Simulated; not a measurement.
C$_{7}$H$_{9}$N: molecular dynamics (part 1 of 3)

The run: molecular dynamics of C$_{7}$H$_{9}$N, SMILES CNc1ccccc1. Method and program: RKS revPBE-d4/6-31G*.

The geometry comes from this level: PBE0-D4/def2-TZVP. Figures and captions count atoms from 1; the log counts them from 0 in places.

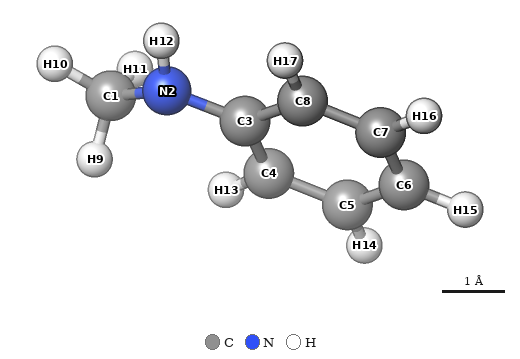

*The structure as given in the input (ball-and-stick view, seen at a tilt; atoms are numbered from 1 in the order of the input).*

### Input
```yaml
crystal:
  periodic: [false, false, false]
  atoms:
    - {symbol: C, position_ang: [2.479863, -0.678035, -0.583906]}
    - {symbol: N, position_ang: [1.533561, -0.628504, 0.495395]}
    - {symbol: C, position_ang: [0.253265, -0.154483, 0.309616]}
    - {symbol: C, position_ang: [-0.111940, 0.565440, -0.831137]}
    - {symbol: C, position_ang: [-1.399899, 1.063392, -0.961809]}
    - {symbol: C, position_ang: [-2.351666, 0.854362, 0.021854]}
    - {symbol: C, position_ang: [-1.994115, 0.131969, 1.154460]}
    - {symbol: C, position_ang: [-0.714653, -0.364795, 1.300303]}
    - {symbol: H, position_ang: [2.747778, 0.330547, -0.911594]}
    - {symbol: H, position_ang: [3.392463, -1.159233, -0.232108]}
    - {symbol: H, position_ang: [2.110768, -1.230762, -1.459735]}
    - {symbol: H, position_ang: [1.610446, -1.367564, 1.172213]}
    - {symbol: H, position_ang: [0.609748, 0.739538, -1.618982]}
    - {symbol: H, position_ang: [-1.658705, 1.620925, -1.855382]}
    - {symbol: H, position_ang: [-3.355995, 1.244008, -0.089274]}
    - {symbol: H, position_ang: [-2.723747, -0.046672, 1.936673]}
    - {symbol: H, position_ang: [-0.446071, -0.920634, 2.193612]}
basis:
  gaussian: {orbitals: "6-31G*"}
hamiltonian: {xc: {name: revPBE}, dispersion: d4}
md: {timestep: 0.5 fs, n_steps: 50, ensemble: nvt_langevin, temperature: 1000, initial_velocities: maxwell_boltzmann, friction: 0.01, seed: 141}
```

Machine: 2 CPU threads, shared host.

Command:
```bash
dft run in.yaml --threads 2 --pin off --events-out ev --progress --plain --max-ram 32768MiB --backend cpu
```

### The program's output
```
Functional definition: revPBE
  name "revPBE"
  cite "Zhang & Yang, Phys. Rev. Lett. 80, 890 (1998) doi:10.1103/PhysRevLett.80.890"
  cite "Perdew, Burke & Ernzerhof, Phys. Rev. Lett. 77, 3865 (1996) doi:10.1103/PhysRevLett.77.3865"
  parameter kappa = 1.245
  parameter beta = 0.06672455060314922
  exchange = pbe_x(kappa = kappa, mu = beta*pi^2/3)
  correlation = pbe_c(beta = beta)
1721 factors; their error is unknown
mean field evaluation 1: about -8880.8576 eV, gradient 7.0e1 eV
mean field evaluation 2: about -8871.5006 eV, gradient 9.3e1 eV
mean field evaluation 4: about -8893.0398 eV, gradient 5.6e0 eV
mean field evaluation 8: about -8893.1020 eV, gradient 2.3e-1 eV
mean field evaluation 16: about -8892.9529 eV, gradient 5.0e-3 eV
mean field -8892.95294666 eV, -326.8099929299 hartree, gradient 1.6e-5 eV, S^2 0.000000; 0 other end points of the search recorded, 0 dependent functions left out
the calculation of the forces begins
reference -8892.95298148 eV, -326.8099942094 hartree; 29, 29 occupied and 109, 109 virtual orbitals, 1721 factors
md step     0: t =     0.00 fs  T =   941.2 K  F+E_penalty+E_count = -8894.44584945 eV  E_kin = 2.068160 eV  (32 SCF iters)
these checks for a lower state are left out or cut short: starts, cluster_reference, orbital_swaps, neighbouring_geometries, increment
1721 factors; their error is unknown
mean field -8892.90804696 eV, -326.8083428961 hartree, gradient 1.7e-5 eV, S^2 0.000000; 0 other end points of the search recorded, 0 dependent functions left out
the calculation of the forces begins
reference -8892.90808175 eV, -326.8083441746 hartree; 29, 29 occupied and 109, 109 virtual orbitals, 1721 factors
md step     1: t =     0.50 fs  T =   935.8 K  F+E_penalty+E_count = -8894.40193005 eV  E_kin = 2.056257 eV  (31 SCF iters, 3 dispersion substeps)
[... from here on the SCF iterations and repeated set-up lines of each step are left out, up to the last step ...]
md step     2: t =     1.00 fs  T =   861.4 K  F+E_penalty+E_count = -8894.30048100 eV  E_kin = 1.892863 eV  (32 SCF iters, 3 dispersion substeps)
md step     3: t =     1.50 fs  T =   829.6 K  F+E_penalty+E_count = -8894.15771979 eV  E_kin = 1.822943 eV  (32 SCF iters, 3 dispersion substeps)
md step     4: t =     2.00 fs  T =   737.5 K  F+E_penalty+E_count = -8893.99519750 eV  E_kin = 1.620500 eV  (32 SCF iters, 3 dispersion substeps)
md step     5: t =     2.50 fs  T =   644.8 K  F+E_penalty+E_count = -8893.84115187 eV  E_kin = 1.416933 eV  (32 SCF iters, 3 dispersion substeps)
md step     6: t =     3.00 fs  T =   558.2 K  F+E_penalty+E_count = -8893.71222523 eV  E_kin = 1.226686 eV  (33 SCF iters, 3 dispersion substeps)
md step     7: t =     3.50 fs  T =   476.5 K  F+E_penalty+E_count = -8893.60541937 eV  E_kin = 1.047125 eV  (33 SCF iters, 3 dispersion substeps)
md step     8: t =     4.00 fs  T =   450.9 K  F+E_penalty+E_count = -8893.51252373 eV  E_kin = 0.990841 eV  (33 SCF iters, 3 dispersion substeps)
md step     9: t =     4.50 fs  T =   384.9 K  F+E_penalty+E_count = -8893.43402337 eV  E_kin = 0.845846 eV  (33 SCF iters, 3 dispersion substeps)
md step    10: t =     5.00 fs  T =   357.2 K  F+E_penalty+E_count = -8893.37018295 eV  E_kin = 0.785023 eV  (33 SCF iters, 3 dispersion substeps)
md step    11: t =     5.50 fs  T =   326.2 K  F+E_penalty+E_count = -8893.32172243 eV  E_kin = 0.716908 eV  (33 SCF iters, 3 dispersion substeps)
md step    12: t =     6.00 fs  T =   324.7 K  F+E_penalty+E_count = -8893.28965644 eV  E_kin = 0.713526 eV  (33 SCF iters, 3 dispersion substeps)
md step    13: t =     6.50 fs  T =   315.4 K  F+E_penalty+E_count = -8893.26953532 eV  E_kin = 0.693157 eV  (33 SCF iters, 3 dispersion substeps)
md step    14: t =     7.00 fs  T =   355.7 K  F+E_penalty+E_count = -8893.26665595 eV  E_kin = 0.781519 eV  (33 SCF iters, 3 dispersion substeps)
md step    15: t =     7.50 fs  T =   381.5 K  F+E_penalty+E_count = -8893.28455258 eV  E_kin = 0.838408 eV  (34 SCF iters, 3 dispersion substeps)
md step    16: t =     8.00 fs  T =   437.2 K  F+E_penalty+E_count = -8893.32294136 eV  E_kin = 0.960741 eV  (34 SCF iters, 3 dispersion substeps)
md step    17: t =     8.50 fs  T =   436.0 K  F+E_penalty+E_count = -8893.37156580 eV  E_kin = 0.958156 eV  (34 SCF iters, 3 dispersion substeps)
md step    18: t =     9.00 fs  T =   481.7 K  F+E_penalty+E_count = -8893.42706783 eV  E_kin = 1.058471 eV  (32 SCF iters, 3 dispersion substeps)
md step    19: t =     9.50 fs  T =   487.3 K  F+E_penalty+E_count = -8893.49064341 eV  E_kin = 1.070757 eV  (53 SCF iters, 3 dispersion substeps)
md step    20: t =    10.00 fs  T =   497.0 K  F+E_penalty+E_count = -8893.55070348 eV  E_kin = 1.092206 eV  (33 SCF iters, 3 dispersion substeps)
md step    21: t =    10.50 fs  T =   487.4 K  F+E_penalty+E_count = -8893.59650657 eV  E_kin = 1.071050 eV  (33 SCF iters, 3 dispersion substeps)
md step    22: t =    11.00 fs  T =   515.3 K  F+E_penalty+E_count = -8893.62373293 eV  E_kin = 1.132332 eV  (33 SCF iters, 3 dispersion substeps)
md step    23: t =    11.50 fs  T =   549.8 K  F+E_penalty+E_count = -8893.62494495 eV  E_kin = 1.208216 eV  (32 SCF iters, 3 dispersion substeps)
md step    24: t =    12.00 fs  T =   591.2 K  F+E_penalty+E_count = -8893.58990852 eV  E_kin = 1.299038 eV  (33 SCF iters, 3 dispersion substeps)
md step    25: t =    12.50 fs  T =   517.1 K  F+E_penalty+E_count = -8893.51926567 eV  E_kin = 1.136206 eV  (33 SCF iters, 3 dispersion substeps)
md step    26: t =    13.00 fs  T =   471.5 K  F+E_penalty+E_count = -8893.43253573 eV  E_kin = 1.036078 eV  (33 SCF iters, 3 dispersion substeps)
md step    27: t =    13.50 fs  T =   438.8 K  F+E_penalty+E_count = -8893.35295220 eV  E_kin = 0.964242 eV  (34 SCF iters, 3 dispersion substeps)
md step    28: t =    14.00 fs  T =   432.6 K  F+E_penalty+E_count = -8893.30284381 eV  E_kin = 0.950626 eV  (34 SCF iters, 3 dispersion substeps)
md step    29: t =    14.50 fs  T =   419.3 K  F+E_penalty+E_count = -8893.28084427 eV  E_kin = 0.921379 eV  (34 SCF iters, 3 dispersion substeps)
md step    30: t =    15.00 fs  T =   415.9 K  F+E_penalty+E_count = -8893.28188547 eV  E_kin = 0.913875 eV  (34 SCF iters, 3 dispersion substeps)
md step    31: t =    15.50 fs  T =   468.3 K  F+E_penalty+E_count = -8893.29886458 eV  E_kin = 1.028972 eV  (34 SCF iters, 3 dispersion substeps)
md step    32: t =    16.00 fs  T =   485.5 K  F+E_penalty+E_count = -8893.31604390 eV  E_kin = 1.066892 eV  (34 SCF iters, 3 dispersion substeps)
md step    33: t =    16.50 fs  T =   480.2 K  F+E_penalty+E_count = -8893.33135934 eV  E_kin = 1.055161 eV  (35 SCF iters, 3 dispersion substeps)
md step    34: t =    17.00 fs  T =   471.7 K  F+E_penalty+E_count = -8893.33934190 eV  E_kin = 1.036537 eV  (34 SCF iters, 3 dispersion substeps)
md step    35: t =    17.50 fs  T =   437.5 K  F+E_penalty+E_count = -8893.33733310 eV  E_kin = 0.961341 eV  (34 SCF iters, 3 dispersion substeps)
md step    36: t =    18.00 fs  T =   460.8 K  F+E_penalty+E_count = -8893.33695456 eV  E_kin = 1.012626 eV  (34 SCF iters, 3 dispersion substeps)
md step    37: t =    18.50 fs  T =   463.5 K  F+E_penalty+E_count = -8893.33972857 eV  E_kin = 1.018470 eV  (34 SCF iters, 3 dispersion substeps)
md step    38: t =    19.00 fs  T =   480.5 K  F+E_penalty+E_count = -8893.35020881 eV  E_kin = 1.055931 eV  (34 SCF iters, 3 dispersion substeps)
md step    39: t =    19.50 fs  T =   543.9 K  F+E_penalty+E_count = -8893.37108066 eV  E_kin = 1.195252 eV  (34 SCF iters, 3 dispersion substeps)
md step    40: t =    20.00 fs  T =   578.5 K  F+E_penalty+E_count = -8893.39954508 eV  E_kin = 1.271101 eV  (34 SCF iters, 3 dispersion substeps)
md step    41: t =    20.50 fs  T =   564.9 K  F+E_penalty+E_count = -8893.42326108 eV  E_kin = 1.241410 eV  (33 SCF iters, 3 dispersion substeps)
md step    42: t =    21.00 fs  T =   582.9 K  F+E_penalty+E_count = -8893.43981047 eV  E_kin = 1.280831 eV  (33 SCF iters, 3 dispersion substeps)
md step    43: t =    21.50 fs  T =   592.8 K  F+E_penalty+E_count = -8893.44490228 eV  E_kin = 1.302571 eV  (33 SCF iters, 3 dispersion substeps)
md step    44: t =    22.00 fs  T =   562.9 K  F+E_penalty+E_count = -8893.43443061 eV  E_kin = 1.236892 eV  (33 SCF iters, 3 dispersion substeps)
md step    45: t =    22.50 fs  T =   513.6 K  F+E_penalty+E_count = -8893.41035843 eV  E_kin = 1.128574 eV  (33 SCF iters, 3 dispersion substeps)
md step    46: t =    23.00 fs  T =   494.5 K  F+E_penalty+E_count = -8893.37352865 eV  E_kin = 1.086547 eV  (33 SCF iters, 3 dispersion substeps)
md step    47: t =    23.50 fs  T =   460.3 K  F+E_penalty+E_count = -8893.32624233 eV  E_kin = 1.011396 eV  (32 SCF iters, 3 dispersion substeps)
md step    48: t =    24.00 fs  T =   427.9 K  F+E_penalty+E_count = -8893.27754438 eV  E_kin = 0.940168 eV  (33 SCF iters, 3 dispersion substeps)
md step    49: t =    24.50 fs  T =   417.1 K  F+E_penalty+E_count = -8893.23941986 eV  E_kin = 0.916466 eV  (33 SCF iters, 3 dispersion substeps)
these checks for a lower state are left out or cut short: starts, cluster_reference, orbital_swaps, neighbouring_geometries, increment
1721 factors; their error is unknown
mean field -8891.74610135 eV, -326.7656421828 hartree, gradient 1.7e-5 eV, S^2 0.000000; 0 other end points of the search recorded, 0 dependent functions left out
the calculation of the forces begins
reference -8891.74613627 eV, -326.7656434659 hartree; 29, 29 occupied and 109, 109 virtual orbitals, 1721 factors
1721 factors; their error is unknown
mean field evaluation 416: about -8891.9014 eV, gradient 8.3e-2 eV
mean field -8891.74610135 eV, -326.7656421828 hartree, gradient 1.8e-5 eV, S^2 0.000000; 1 other end points of the search recorded, 0 dependent functions left out
the calculation of the forces begins
reference -8891.74613627 eV, -326.7656434659 hartree; 29, 29 occupied and 109, 109 virtual orbitals, 1721 factors
md step    50: t =    25.00 fs  T =   407.8 K  F+E_penalty+E_count = -8893.21544630 eV  E_kin = 0.896145 eV  (53 SCF iters, 3 dispersion substeps)
```

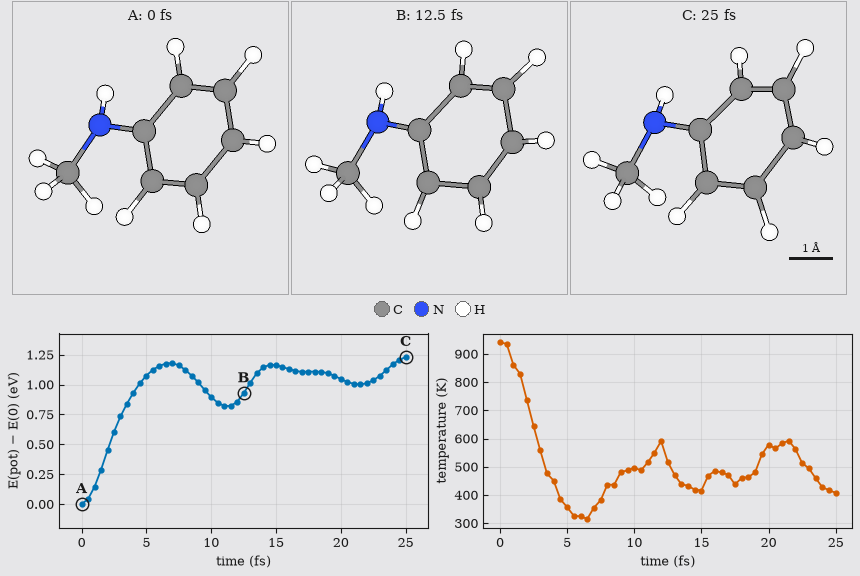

*Frames of the molecular dynamics (ball-and-stick, seen at a tilt) above the curves, on which the letters mark them.*

The trajectory kept here has 51 frames over 25 fs. The temperature starts at 941 K, ranges from 315 to 941 K and averages 484 K over the second half. The potential energy ends 1.230 eV above its first value. After an unweighted best fit of the last frame on the first, the root-mean-square displacement is 0.22 Å, and H14 has moved furthest (0.40 Å).

```
Total energy: -8893.21548121 eV, -326.8196408965 hartree
Atom 0 at     2.438216    -0.773820    -0.499856 Å, force     0.324783     0.787409    -0.664209 eV/Å
Atom 1 at     1.565772    -0.720055     0.634405 Å, force    -2.375143     1.052999     1.027908 eV/Å
Atom 2 at     0.233005    -0.100890     0.409165 Å, force     2.528353    -0.663546    -1.616924 eV/Å
Atom 3 at    -0.042205     0.679213    -0.781546 Å, force    -1.493744    -0.254176     1.748906 eV/Å
Atom 4 at    -1.377321     1.084474    -0.977230 Å, force    -0.983982    -1.012488     0.937687 eV/Å
Atom 5 at    -2.410518     0.874020     0.089569 Å, force     1.341690     1.651358    -3.913478 eV/Å
Atom 6 at    -2.069868     0.152228     1.183771 Å, force    -0.526476    -0.894418     1.831977 eV/Å
Atom 7 at    -0.819469    -0.398858     1.246258 Å, force     2.346139    -2.437734     1.563199 eV/Å
Atom 8 at     2.519826     0.258327    -1.031606 Å, force     0.206130    -1.557017     0.977161 eV/Å
Atom 9 at     3.411451    -1.146869    -0.136436 Å, force     0.200375     0.308345    -0.319278 eV/Å
Atom 10 at     2.028772    -1.497913    -1.206066 Å, force     0.131863    -0.262552    -0.951614 eV/Å
Atom 11 at     1.555042    -1.625841     1.176317 Å, force    -0.342145     1.205710    -0.626587 eV/Å
Atom 12 at     0.677694     1.044932    -1.475100 Å, force     0.863751    -0.219455    -0.736795 eV/Å
Atom 13 at    -1.661605     1.292027    -2.047631 Å, force    -0.034073     0.668069     1.147353 eV/Å
Atom 14 at    -3.339955     1.368771    -0.155511 Å, force    -0.714185    -0.146117     0.411940 eV/Å
Atom 15 at    -2.634634    -0.145887     2.084017 Å, force    -0.838080     0.546172    -0.616709 eV/Å
Atom 16 at    -0.559266    -1.255934     1.955040 Å, force    -0.635258     1.227441    -0.200535 eV/Å
Dipole moment:     0.164640    -0.288790    -0.094057 e Å
```

### Trajectory as extended XYZ (Å, eV, eV/Å), 28 of the 51 frames kept, from step=0 to step=50
```
17
Properties=species:S:1:pos:R:3:forces:R:3 step=0 time_fs=0.0 energy=-8894.44585 temperature=941.2
C     2.4799   -0.6780   -0.5839    0.1437  -0.0622  -0.1103
N     1.5336   -0.6285    0.4954    0.2399   0.1983   0.1679
C     0.2533   -0.1545    0.3096    0.1254  -0.0663   0.0443
C    -0.1119    0.5654   -0.8311    0.2847   0.1090  -0.3917
C    -1.3999    1.0634   -0.9618   -0.0566   0.2467  -0.4075
C    -2.3517    0.8544    0.0219   -0.4827   0.1650  -0.0132
C    -1.9941    0.1320    1.1545   -0.3568  -0.0565   0.3314
C    -0.7147   -0.3648    1.3003    0.1255  -0.2557   0.3885
H     2.7478    0.3305   -0.9116    0.0857   0.3574  -0.1215
H     3.3925   -1.1592   -0.2321    0.3313  -0.1725   0.1203
H     2.1108   -1.2308   -1.4597   -0.1172  -0.1892  -0.3430
H     1.6104   -1.3676    1.1722    0.0583  -0.4088   0.3726
H     0.6097    0.7395   -1.6190    0.2415   0.0621  -0.2738
H    -1.6587    1.6209   -1.8554   -0.0887   0.2020  -0.3311
H    -3.3560    1.2440   -0.0893   -0.3735   0.1428  -0.0399
H    -2.7237   -0.0467    1.9367   -0.2632  -0.0693   0.2892
H    -0.4461   -0.9206    2.1936    0.1026  -0.2026   0.3176
17
Properties=species:S:1:pos:R:3:forces:R:3 step=2 time_fs=1.0 energy=-8894.30048 temperature=861.4
C     2.4803   -0.6875   -0.5830   -0.0482   1.1093   0.4683
N     1.5398   -0.6368    0.5012   -0.6889   0.6698   0.1029
C     0.2541   -0.1405    0.3077    0.4946  -0.7264   0.8844
C    -0.1034    0.5726   -0.8164   -0.9197   0.5290  -0.8830
C    -1.4045    1.0615   -0.9746    0.1903   0.2175   0.2580
C    -2.3520    0.8527    0.0232    0.6638   0.3026  -0.9104
C    -1.9894    0.1387    1.1452   -0.8836  -0.4605   1.1250
C    -0.7216   -0.3722    1.3033    0.7878  -0.2658   0.0968
H     2.7301    0.3629   -0.8814    0.0226  -0.5246  -0.1030
H     3.3663   -1.1646   -0.2084    0.9378  -0.3546   0.1458
H     2.1045   -1.2425   -1.4286   -0.2530  -0.3978  -0.9674
H     1.5647   -1.3574    1.1964    0.3245  -0.6262   0.3698
H     0.5531    0.7045   -1.6408    0.9854   0.1723  -0.7104
H    -1.6487    1.6758   -1.8384   -0.0634  -0.0241  -0.3235
H    -3.3229    1.2462   -0.1151   -1.3672   0.4472   0.0424
H    -2.7557   -0.0365    1.9054    0.0398  -0.1061   0.2034
H    -0.4149   -0.9701    2.1671   -0.2228   0.0384   0.2007
```

Timing: the run behind this (17 atoms in its input) took 2.2 min of wall time on 2 threads of AMD EPYC 7R13. The machine was shared, so the time is rough. The program was a development build.
